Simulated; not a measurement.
## AlP (F-43m): optical mode 2 T2, moving along [001] against strain, fitted and tested on a withheld row

The database entry behind the starting cell differs from later determinations by our own check (0.1 to 0.3 % short, probably kX units), so it need not match the best structure at ambient conditions.

System: AlP (F-43m), 1 Al and 1 P in the cell. From the study “AlP (F-43m) under uniaxial strain along [110]”.

Method: DFT PBE, scalar-relativistic, plane waves, PAW; PAW set soft_1. Settings shared by all rows: cutoff 420 eV. These are harmonic frequencies at zero temperature: anharmonic shifts, linewidths and thermal expansion are left out. Only the zone centre was solved, so an instability at another wavevector cannot show here.

Without the LO-TO term; optical modes are counted from below at rest and tracked from member to member by their patterns, and modes that stay within 0.3 cm⁻¹ of each other stand once; labels, where given, are those at rest; the edges not held and the atoms are relaxed in each cell.

Computed values, one withheld:

| strain (%) | optical mode 2 T2, moving along [001] (cm⁻¹) |
| --- | --- |
| -4 | 440.53 |
| -3 | 436.92 |
| -2 | 433.35 |
| -1 | 429.87 |
| 0 | 426.46 |
| 1 | 423.08 |
| 2 | ? |
| 3 | 416.65 |
| 4 | 413.60 |

Fit the rows given and predict the optical mode 2 T2, moving along [001] at strain = 2 %.

**Law.** A mode that keeps its pattern shifts smoothly with strain, linearly at first; a cubic holds the slope and its change. In symbols, ω = c0 + c1 x + c2 x² + c3 x³, x in %, with optical mode 2 T2, moving along [001] in cm⁻¹.

**Fit.** Least squares on 8 rows gives c0 = 426.44, c1 = -3.3907, c2 = 0.038825 and c3 = 0.0015121.

| strain (%) | computed | fit | computed − fit |
| --- | --- | --- | --- |
| -4 | 440.53 | 440.527 | 0.003 |
| -3 | 436.92 | 436.921 | -0.001 |
| -2 | 433.35 | 433.365 | -0.015 |
| -1 | 429.87 | 429.868 | 0.002 |
| 0 | 426.46 | 426.440 | 0.020 |
| 1 | 423.08 | 423.090 | -0.010 |
| 3 | 416.65 | 416.658 | -0.008 |
| 4 | 413.60 | 413.595 | 0.005 |

At zero strain the mode shifts by -3.39 cm⁻¹, or -0.795 %, for each percent of strain.

**Prediction.** At strain = 2 % the law predicts 419.826 cm⁻¹. The computed value is 419.82 cm⁻¹, within one unit of its last digit of the prediction. The row lies between fitted rows, so this is an interpolation. The miss is of the size of the rounding of the printed values.

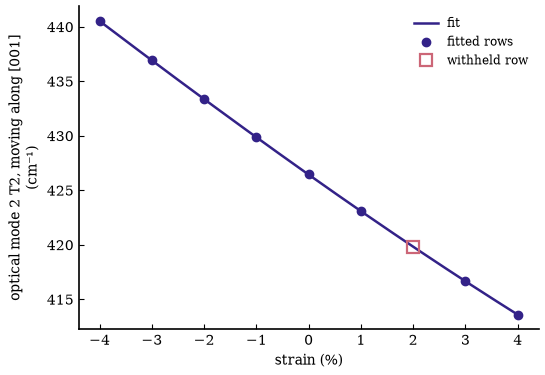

The rows, the fitted law and the withheld row.

Measured cost of this study's runs, whether or not they are used above (PBE, AlP, 2 atoms, cutoff 420 eV), all on 4 threads of Arm Neoverse V2, shared host:

| run | k-mesh | runs | wall time |
| --- | --- | --- | --- |
| cell relaxation | 8×8×8 | 1 | 1.5 s |
| cell relaxation | 12×12×12 | 9 | 1.5 to 12 s each |
| DFPT phonons | 12×12×12 | 9 | 12 to 14 s each |

[Hosts, paths, dates, database ids (printed as entryN), source tags and the programs' standing remarks are cut or masked in the printed files.]
